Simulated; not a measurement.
# In2O3: scans of the energy surface, part 3 of 3

The task, for In2O3: disturb the structure and relax it again and break the symmetry and see whether a relaxation comes back.

DFT r2SCAN, scalar-relativistic, plane waves, PAW. The steps go on from the part before.

## 6. The disturbance

All atoms moved at random, sigma 0.1 Å a component, cell strained at random, sigma 0.06. Displacements in the unstrained cell, with the mean shift removed:

```tsv
atom	ux (Å)	uy (Å)	uz (Å)
In1	-0.104	-0.093	-0.081
In2	-0.016	0.094	-0.129
In3	-0.261	0.008	-0.007
In4	0.054	-0.070	-0.104
O5	-0.016	0.093	0.058
O6	0.069	-0.069	0.153
O7	0.010	0.079	0.129
O8	0.212	-0.182	0.080
O9	0.128	0.104	-0.016
O10	-0.076	0.035	-0.083
```

Strain (xx, yy, zz, yz, xz, xy; engineering shear): (0.0679, 0.0325, 0.0451, -0.0936, 0.0691, -0.0146).

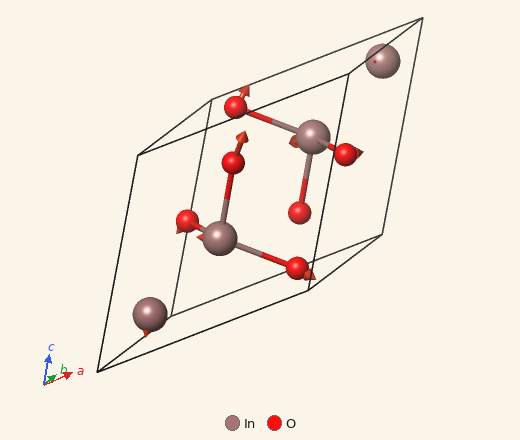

The displacements as arrows, enlarged. Each atom of the cell is drawn once.

## 7. Single point of the disturbed structure

The input, input.yaml:

```yaml
crystal:
  lattice:
    - [3.0969503562, 1.3945303429, 5.0932560957]
    - [-2.7847032951, 1.4346655546, 4.9029319416]
    - [0.1908816434, -3.5106069209, 5.2213250673]
  atoms:
    - { symbol: In, position: [0.3229097962, 0.3606889055, 0.3709980057] }
    - { symbol: In, position: [0.1410755166, 0.1468687475, 0.1143003118] }
    - { symbol: In, position: [0.5960034147, 0.6906166515, 0.6406470001] }
    - { symbol: In, position: [0.8523224579, 0.8328146189, 0.8646052168] }
    - { symbol: O, position: [0.5573910502, 0.970075463, 0.2343965317] }
    - { symbol: O, position: [0.2658059568, 0.5372940965, 0.9783413253] }
    - { symbol: O, position: [0.9724630597, 0.2653299432, 0.5388721488] }
    - { symbol: O, position: [0.4782270636, -0.0054811472, 0.7937597957] }
    - { symbol: O, position: [0.7830466767, 0.439995002, 0.0237551257] }
    - { symbol: O, position: [0.0307550076, 0.7617977189, 0.4403245384] }
basis:
  ecutwfc: 500
kpoints:
  mp_grid: { grid: [6, 6, 6] }
hamiltonian:
  xc: r2scan
scf:
  occupations: { method: gaussian, width: 0.05 }
output:
  forces: true
  stress: true
  eigenvalues: true
  write_density: true
  write_potential: true
  elf: true
  volumetric_format: npy
```

Launch:

```
> dft run input.yaml --threads 2 --pin off --max-ram 5120MiB --backend cpu --events-out ev --progress --plain --runs-dir out
```

The log of the run:

```text
Warning: RAYON_NUM_THREADS=2 ignored (pool sized by the plan → 2); use --threads N
Engine: dft, aarch64-unknown-linux-gnu
Pseudopotentials: kind: paw
Pseudopotential: In, paw, valence charge 13, recommended cutoff 500 eV (meta_gga), In.paw
Pseudopotential: O, paw, valence charge 6, recommended cutoff 500 eV (meta_gga), O.paw
Functional definition: r2SCAN
  parameter k0 = 0.174
  parameter k1 = 0.065
  parameter a1 = 4.9479
  exchange = r2scan_x(k0 = k0, k1 = k1, a1 = a1)
  correlation = r2scan_c
Crystal: 10 atoms, lattice volume = 146.483 Å³
Basis set: ecut = 500 eV, 3735 PW (Γ), exchange–correlation on 180×180×192 points (64 copies of the dense FFT grid, shifted against one another)
Bands: 54, of which v1, the nominal top of the filled ones, is band 44 counted from 1 (43 counted from 0)
Symmetry: 1 space group operations
Space group: P1 (ITA 1), of the structure as read, at distance tolerance 5.3e-5 Å
k-points: 112 of 216 (time reversal used)
Non-local potential: In, projectors of the file, l = 0: 2, l = 1: 2, l = 2: 2, l = 3: 2
Non-local potential: O, projectors of the file, l = 0: 2, l = 1: 2, l = 2: 1
PAW form: soft (Blöchl's): semilocal exchange-correlation on the pseudo side does not see the compensation charge
PAW frozen core: In, regenerated for the run's functional (the file was generated under x = pbe(κ = 0.804, μ = 0.2195149727645171), c = pbe(β = 0.06672455060314922))
PAW frozen core: O, regenerated for the run's functional (the file was generated under x = pbe(κ = 0.804, μ = 0.2195149727645171), c = pbe(β = 0.06672455060314922))
PAW one-centre angular grid: In, 590 points (default); XC on 289 of its mesh's 2783 points in the sphere
PAW one-centre angular grid: O, 302 points (default); XC on 160 Gauss nodes
Initial density: superposition of atomic densities (neutral atoms: chi_scale 0, normalization atom), corrected by the library's trained network
Initial wavefunctions: pseudopotential atomic-orbital guess
Functional: x = r2scan, c = r2scan; τ floored in thin density (d = 2e-4 eV/Å³)
SCF iter   1: F=—  HF=-25858.506940 eV  |F-HF|=—  |Δ(HF+E_count)|=         —  Δρ=1.16e-2  dr2=1.69e-1  dr2_τ=2.68e-1  ethr=1.77e-3  ⟨swp⟩=6.0  Hψ=23086  notcnv=0  defer=72
preconditioner: auto → Resta (q_TF=auto, 2.506 Å⁻¹)  ε∞=4.2  [insulator: Δε(μ)=0.809 eV  Ē_g=16.184 eV  σ=0.050 eV  W_gap=1.00  n_scr=40 (ndim 8)  ℏωp=28.8 eV  f_vac=0.043  D(μ)=0.00/eV (n_scr^D=0)  ε∞_Penn≈4.2]
SCF iter   2: F=—  HF=-25858.606944 eV  |F-HF|=—  |Δ(HF+E_count)|=   1.00e-1  Δρ=6.09e-3  dr2=2.86e-2  dr2_τ=3.83e-3  ethr=1.93e-4  ⟨swp⟩=2.1  Hψ=12200  notcnv=0  defer=669
SCF iter   3: F=—  HF=-25858.605425 eV  |F-HF|=—  |Δ(HF+E_count)|=   1.52e-3  Δρ=2.01e-3  dr2=6.01e-3  dr2_τ=6.85e-4  ethr=3.25e-5  ⟨swp⟩=2.8  Hψ=10537  notcnv=0  defer=669
SCF iter   4: F=—  HF=-25858.604784 eV  |F-HF|=—  |Δ(HF+E_count)|=   6.41e-4  Δρ=8.31e-4  dr2=8.10e-4  dr2_τ=1.43e-4  ethr=6.83e-6  ⟨swp⟩=2.0  Hψ=9859  notcnv=0  defer=669
SCF iter   5: F=—  HF=-25858.604740 eV  |F-HF|=—  |Δ(HF+E_count)|=   4.37e-5  Δρ=2.63e-4  dr2=7.71e-5  dr2_τ=1.30e-5  ethr=9.20e-7  ⟨swp⟩=2.0  Hψ=10307  notcnv=0  defer=669
SCF iter   6: F=—  HF=-25858.604785 eV  |F-HF|=—  |Δ(HF+E_count)|=   4.48e-5  Δρ=9.46e-5  dr2=1.23e-5  dr2_τ=1.42e-6  ethr=8.76e-8  ⟨swp⟩=2.0  Hψ=7544  notcnv=0  defer=669
SCF iter   7: F=—  HF=-25858.604789 eV  |F-HF|=—  |Δ(HF+E_count)|=   3.37e-6  Δρ=5.23e-5  dr2=3.56e-6  dr2_τ=5.24e-7  ethr=1.39e-8  ⟨swp⟩=2.2  Hψ=10189  notcnv=0  defer=669
SCF iter   8: F=—  HF=-25858.604789 eV  |F-HF|=—  |Δ(HF+E_count)|=   6.97e-8  Δρ=1.15e-5  dr2=2.16e-7  dr2_τ=1.52e-8  ethr=4.05e-9  ⟨swp⟩=2.0  Hψ=10307  notcnv=0  defer=669
```

Wall time 3.3 min (2 threads of Arm Neoverse N1, shared host).

The run hit its time limit, so its numbers aren't used.

## 8. Summary of results

The summary covers parts 1 to 3. Changes of volume or cell count from the first structure of part 1.

| quantity | value |
| --- | --- |
| cost of the disturbance (symmetry broken, then relaxed, step 3) | 181.8 meV/atom |
| end of the relaxation, from the reference (symmetry broken, then relaxed, step 3) | -0.0 meV/atom |
| final space group (symmetry broken, then relaxed, step 3) | R-3c (tolerance 0.05 Å; reference R-3c) |
| volume change (symmetry broken, then relaxed, step 3) | +0.01 % |

Symmetry broken, then relaxed, step 3: it comes back to the reference (within 1.5 meV/atom), so the structure resists this disturbance. Test of stability by relaxation, step 6: this part did not finish, so it gives no result.
